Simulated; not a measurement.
# Co_C in C (Fd-3m), charge −1, part 2 of 2

How does the lattice of C (Fd-3m) respond to Co_C at charge −1, and which states lie at the filling edge? The model is a cell of 128 host atoms with 1 C taken out and 1 Co put in.

Plane-wave PAW DFT, PBEsol; relaxation and single points of a defect supercell at fixed charge in a uniform background.

So far: Starting point; Relaxing the atoms, PBEsol.

## (3) Single point on the relaxed structure

Level of this step: plane-wave PAW DFT, PBEsol; single point of a charged defect supercell on the structure relaxed with PBEsol; PAW set soft_1.

The relaxed structure is kept and the sampling changed to a 2×2×2 shifted mesh. This run also reports how far each state near the gap is spread, and the spin density at the nuclei.

The sampling is now a 2×2×2 shifted mesh.

Contents of qm1_M2.point/input.yaml:

```yaml
crystal:
  checkpoint: "../qm1_M2.relax.run"
  host: checkpoint
total_charge: -1
basis:
  ecutwfc: 420
  xc_grid: 2
hamiltonian:
  xc: pbesol
  pseudopotentials: { kind: paw, paw: { folder: soft_1 }, xc_functional: pbe }
kpoints:
  mp_grid: { grid: [2, 2, 2], shift: [0.5, 0.5, 0.5] }
magnetization:
  spin_polarized: true
  initial_magnetization: 2
  spin_locking: { lock_magnetization: hard }
scf:
  occupations: { method: fermi_dirac, width: 0.01 }
  max_iter: 80
output:
  forces: true
  eigenvalues: true
  charged_corrections:
    epsilon: 5.87
    static_epsilon: 5.87
    defect_position: [0.5, 0.5, 0.5]
  eigenstates: { localisation: true }
  populations: true
  efg: {}
  band_densities: [{ bands: [v1, v1] }, { bands: [c1, c1] }]
  write_density: true
  write_potential: true
  volumetric_format: npy
checkpoint:
  read: "../qm1_M2.relax.run"
  write: "../qm1_M2.point.run"
  compress: false
  write_wavefunctions: false
  write_every: 100000
```

Run with:

```console
$ dft run input.yaml --threads 4 --pin off --max-ram 15073MiB --backend cpu --events-out ev --progress --plain --runs-dir out
```

Numbers of over 12 decimals in the logs are rounded to 6 here.

Log:

```text
[...]
crystal.checkpoint: the structure is that of <dir>, a `relax` run, at its step 9: its result, under pbesol at a charge of -1 e; 128 atoms read, 0 with a starting moment; crystal.structure_sha256 for this input is
[...]
Crystal: 128 atoms, lattice volume = 718.100 Å³
Basis set: ecut = 420 eV, 14163 PW (Γ), exchange–correlation on 144×144×144 points (8 copies of the dense FFT grid, shifted against one another)
Bands: 392, of which v1, the nominal top of the filled ones, is band 263 counted from 1 (262 counted from 0)
Symmetry: 1 space group operations
[...]
k-points: 4 of 8 (time reversal used)
[...]
Stability of the state it starts from, as read at its close in the collinear treatment: not read negative (Ritz values of 1 − χ₀K, real part plus size of imaginary part, from 0.85 to 1.2, by its mixing steps under no symmetry); [...]
Starting moments: Σ|m| = 2 μB on 128 of 128 sites; this step starts from the density that it was given
[...]
iter 1 solved again at ethr=1.24e-5 eV; its pass at ethr=3.10e-3 eV (dr2=6.52e-2 eV) is discarded
[...]
SCF iter   9: F=-36396.706814 eV  HF=-36396.706814 eV  |F-HF|=1.61e-8  |Δ(HF+E_count)|=   1.38e-9  Δρ=1.07e-6 (↑6.49e-7 ↓1.07e-6)  dr2=1.65e-8  dr2_m=4.66e-10  M=2.000 μB ∫|m|=2.048 μB  ethr=1.37e-11  ⟨swp⟩=7.2  Hψ=13376  notcnv=0
SCF 1 converged in 9 iterations: F = -36396.706814 eV  dr2 = 1.65e-8
[...]
SCF converged after 9 iterations
[...]
Magnetization: 2.0000 μB (264.0000 up, 262.0000 down)
Absolute magnetization: 2.0496 μB (∫|ρ↑−ρ↓|, with the PAW one-centre terms)
[...]
Per-site moments (μB) at R_I (Å): [(-3.419091934728685e-5, 0.634562), (0.000384721, 0.634249), (7.495056358972172e-5, 0.634273), [... 125 left out ...]
Free energy (F): -36396.706814 eV
[...]
Internal energy: -36396.704978 eV  (E = F + TS)
E sigma→0 (E₀):  -36396.705896 eV
Entropy (-TS):   -0.001836 eV (-0.014 meV/atom)
Fermi energy:    16.556614 (↑ 16.556614, ↓ 15.774727) eV
[...]
--- Forces (eV/Å), atoms counted from 1 ---
  atom   1  C      0.03522729     0.03293268     0.03580762
  atom   2  C     -0.04142513    -0.02486866    -0.04088676
  [... 51 atoms left out ...]
  atom  54  C     -0.23664788    -0.34416597     0.48159775
  [... 6 atoms left out ...]
  atom  61  C      0.04174868     0.00987161    -0.15558971
  [... 15 atoms left out ...]
  atom  77  C      0.03471565     0.05895581     0.03501751
  atom  78  C     -0.02439295     0.23931307    -0.04787911
  atom  79  C     -0.15115716     0.11078608     0.01494308
  [... 4 atoms left out ...]
  atom  84  C      0.48590224    -0.36212887    -0.21977271
  atom  85  Co    -0.00103520     0.28103116     0.00297479
  atom  86  C     -0.06604475    -0.07369968    -0.06803007
  [... 4 atoms left out ...]
  atom  91  C     -0.16462487     0.00903704     0.04431839
  [... 17 atoms left out ...]
  atom 109  C      0.01714503     0.10847423    -0.14118342
  [... 19 atoms left out ...]
  max |Σ_I F_I| component: 1.86e-5 eV/Å
--- PAW observables at the nuclei: V_zz in 10²¹ V/m², potentials from the cell's mean, atoms counted from 1 ---
  [... 106 lines on atoms farther from the defect left out ...]
  atom  54  C  V_zz =    -3.220410   η = 0.1533   by run symmetry: allowed
            electrostatic potential = -421.165763 V   contact ρ = 860.082254 e/Å³   contact ρ_s (e/Å³): all electrons -0.002229, valence +0.094613
  [... 12 lines on atoms farther from the defect left out ...]
  atom  61  C  V_zz =    -0.543103   η = 0.1757   by run symmetry: allowed
[...]
atom  77  C  V_zz =    -0.703325   η = 0.0096   by run symmetry: allowed
[...]
atom  78  C  V_zz =    -2.245110   η = 0.1186   by run symmetry: allowed
[...]
atom  79  C  V_zz =    -0.551658   η = 0.2618   by run symmetry: allowed
[...]
atom  84  C  V_zz =    -3.200659   η = 0.1574   by run symmetry: allowed
[...]
atom  85  Co V_zz =   +10.391902   η = 0.7805   by run symmetry: allowed
[...]
atom  86  C  V_zz =    -4.158831   η = 0.0341   by run symmetry: allowed
[...]
atom  91  C  V_zz =    -0.538950   η = 0.1835   by run symmetry: allowed
[...]
atom 109  C  V_zz =    -0.556253   η = 0.2543   by run symmetry: allowed
[...]
--- Charged-cell corrections in eV (Makov–Payne, q = -1.000 e, ε = 5.870) ---
[...]
E_corr1          = +0.395605  (monopole, q²α_M/2εL)
[...]
--- Band table (eV; the first three rows and the last of 8) ---
[...]
[... further k-points left out ...]
--- Löwdin populations: 128 sites ---
  site symbol       q [e]    m [muB]
     0      C      3.9923    -0.0000
     1      C      3.9925     0.0007
  [... 51 atoms left out ...]
    53      C      4.2256     0.1556
  [... 6 atoms left out ...]
    60      C      4.0049     0.0000
  [... 15 atoms left out ...]
    76      C      3.9930     0.0083
    77      C      4.1722     0.0388
    78      C      3.9989     0.0076
  [... 4 atoms left out ...]
    83      C      4.2245     0.1529
    84     Co     16.1810     0.9062
    85      C      4.2834     0.2645
  [... 4 atoms left out ...]
    90      C      4.0050     0.0002
  [... 17 atoms left out ...]
   108      C      3.9987     0.0077
  [... 19 atoms left out ...]
  spilling = 0.003512 (of n_electrons = 526.000000)
--- Band densities, each state counted as filled ---
  window                                       electrons  max residual (eV)  cut levels
  bands: [v1, v1]                    1.000000 + 1.000000             3.1e-4           0
  bands: [c1, c1]                    1.000000 + 1.000000             3.1e-4           0
```

The job ended after 5.6 min (4 threads of Arm Neoverse V1, shared host; peak memory 5.7 GiB).

In the SCF lines HF is the Harris–Foulkes energy and dr2 the Hartree energy of the density residual, in eV; the loop may stop once dr2 is under the threshold and the program's other checks hold. Hψ counts applications of the Hamiltonian.

Under PBEsol at a 2×2×2 shifted mesh the largest force component on this structure is 0.49 eV/Å, so it isn't at rest in these settings.

From eigenstates.tsv, first k-point; energies on the run's zero. The participation number counts the atoms that a state is spread over, of 128; bands count from 0.

```
spin  band  energy (eV)  occupation  participation  largest share on  share
down   256       12.786        1.00           13.5              Co85   0.24
down   257       13.137        1.00           14.4              Co85   0.22
down   258       13.384        1.00          102.9              Co85   0.05
down   259       13.414        1.00           70.9              Co85   0.09
down   260       14.540        1.00            1.6              Co85   0.79
down   261       14.551        1.00            1.6              Co85   0.79
down   262       17.175        0.00            5.4              Co85   0.40
down   263       17.239        0.00            5.4              Co85   0.40
down   264       17.331        0.00            6.2              Co85   0.37
down   265       18.219        0.00          119.2              C103   0.01
down   266       18.231        0.00          120.4               C31   0.01
  up   257       12.909        1.00           76.7              Co85   0.08
  up   258       13.331        1.00          108.4              Co85   0.04
  up   259       13.338        1.00          115.2              Co85   0.03
  up   260       14.017        1.00            1.6              Co85   0.78
  up   261       14.044        1.00            1.6              Co85   0.79
  up   262       16.401        1.00            5.6              Co85   0.37
  up   263       16.577        0.12            5.8              Co85   0.36
  up   264       16.901        0.00            6.2              Co85   0.35
  up   265       18.207        0.00          118.2              C103   0.01
  up   266       18.220        0.00          119.5               C31   0.01
  up   267       18.249        0.00          115.4               C43   0.02
```

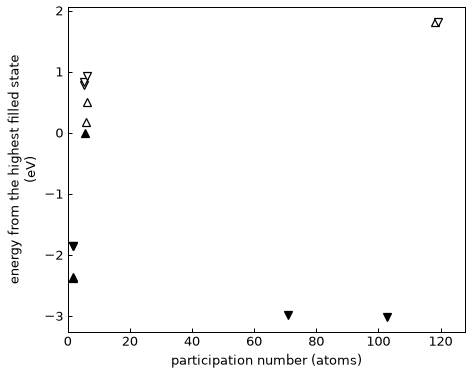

States next to the filling edge at the first k-point: energy against spread. Filled marks are occupied, open marks empty; triangles up and down are the spins.

Valence electrons by atom (Löwdin), nearest atoms first, with the excess over far atoms of the same element, which can also hold differences between inequivalent host sites (the log counts sites from 0):

```
atom  distance from the centre (Å)  electrons  excess
Co85                          0.06     16.181       -
 C78                          1.68      4.172   0.180
 C84                          1.76      4.225   0.232
 C54                          1.76      4.226   0.233
 C86                          1.77      4.283   0.291
 C79                          2.52      3.999   0.006
C109                          2.52      3.999   0.006
 C91                          2.53      4.005   0.013
```

The largest moments in the atoms' spheres: Co85 0.78, C86 0.09, C54 0.05, C84 0.05, C118 0.01, C88 0.01 μB.

Contact couplings A = (2/3) μ0 ge μB gN μN ρs / (2S h), for each element's most abundant magnetic isotope:

```
atom  isotope  distance from the centre (Å)  contact spin density (e/Å³)  A (MHz)
Co85     59Co                          0.06                       -0.485    -38.0
C118      13C                          3.90                        0.164     13.7
 C88      13C                          3.90                        0.164     13.7
 C94      13C                          3.90                        0.145     12.1
 C24      13C                          3.90                        0.134     11.1
 C22      13C                          3.90                        0.134     11.1
C114      13C                          3.90                        0.133     11.0
 C82      13C                          3.90                        0.132     11.0
 C30      13C                          3.89                       0.0948      7.9
 C90      13C                          3.89                       0.0927      7.7
```

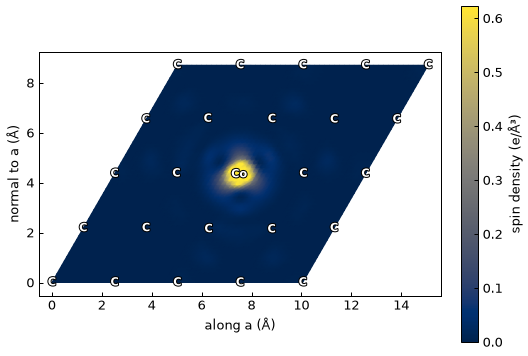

Spin density in the ac plane at fractional y = 0.500, through the centre, with atoms of C and Co within 0.45 Å of it.

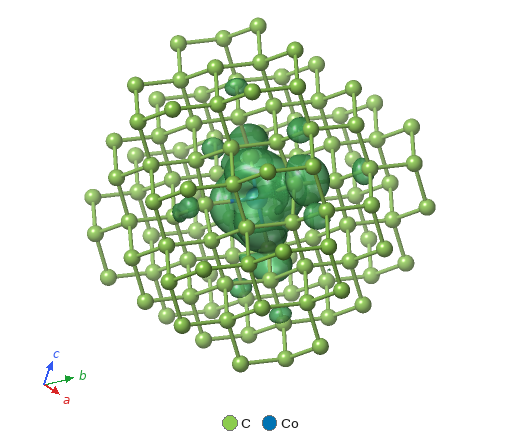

Surface of spin density = 0.019 e/Å³, which holds about 70 % of the integral of its size. Atoms within 5.5 Å of the centre are drawn.

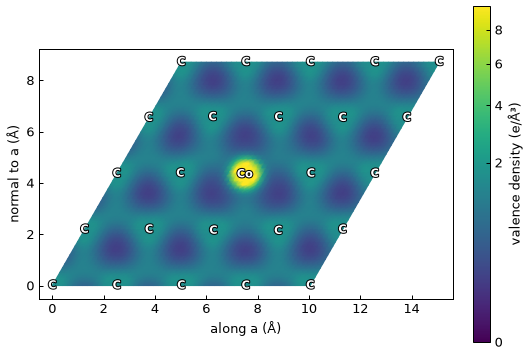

Valence density in the ac plane at fractional y = 0.500, through the centre, with atoms of C and Co within 0.45 Å of it. It is the smooth field of the valence electrons, not physical close to the nuclei. The colour scale is stretched toward low values.

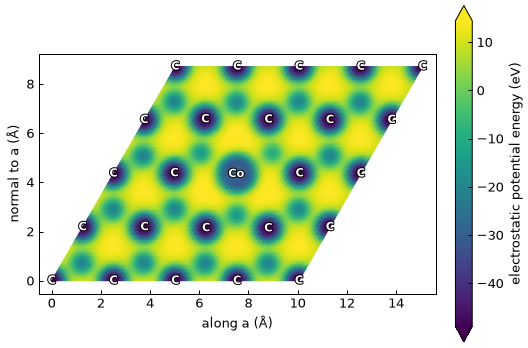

Electrostatic potential energy in the ac plane at fractional y = 0.500, through the centre, with atoms of C and Co within 0.45 Å of it. With pseudopotentials it is smooth inside the atoms' cores, unlike the true potential.

## (4) Outcome

| Item | Value |
| --- | --- |
| charge | −1 |
| total moment | 2.00 μB, locked in the input |
| energy gained in the first finished relaxation of this state as set up | 12.31 eV, from the randomly displaced start |
| largest displacement from the ideal sites | 0.24 Å |
| neighbours of Co85 | C 1.74, C 1.74, C 1.75, C 1.75, C 2.48, C 2.48, C 2.50, C 2.54, C 2.54 Å |
| correction by place-levels, image charge and alignment (PBEsol) | 0.19 eV |
| move of Co85 off its site | 0.06 Å |
| states at the filling edge | filled in part |

In words: At charge −1 the cell relaxes by 12.31 eV from its start (a figure that depends in part on that start) in its first finished relaxation; after the last one (PBEsol) atoms stand up to 0.24 Å from the ideal sites. place-levels (PBEsol) holds charge −1 at 2 μB (lowest) and 0 μB (0.08 eV over the lowest), and puts (0/−1) at 2.93 eV above the valence top, with a gap of 4.02 eV. The energy fell by 12.308 eV from the randomly displaced start; against the sites as typed, C86 ends farthest off, by 0.24 Å, once the mean shift is taken out. Against a neutral run at the same places, place-levels reads the difference in charge as narrow (1.14 Å where it is widest against the cell, wide from 1.42 Å); the carrier so read can be that of either run. Under PBEsol at a 2×2×2 shifted mesh, some levels at the filling edge are filled in part, under a smearing of 0.01 eV. What this leaves open: PBEsol makes the gap too small and tends to spread out bound carriers; force components of up to 0.49 eV/Å remain in a run at the final settings.

[Logs are printed without paths, hosts, clocks, repeated set-up lines and the standing remarks that a program may print on its own settings, such as how far it seeks lower states.]

[Hosts, paths, dates, database ids (printed as entryN), source tags and the programs' standing remarks are cut or masked in the printed files.]

[A defect's name tells the site on which it was built; relaxed atoms can leave that site.]

[For some hosts the program warned that the k-mesh of the response run may be too coarse for force constants and the static dielectric constant; such warnings are not shown here.]
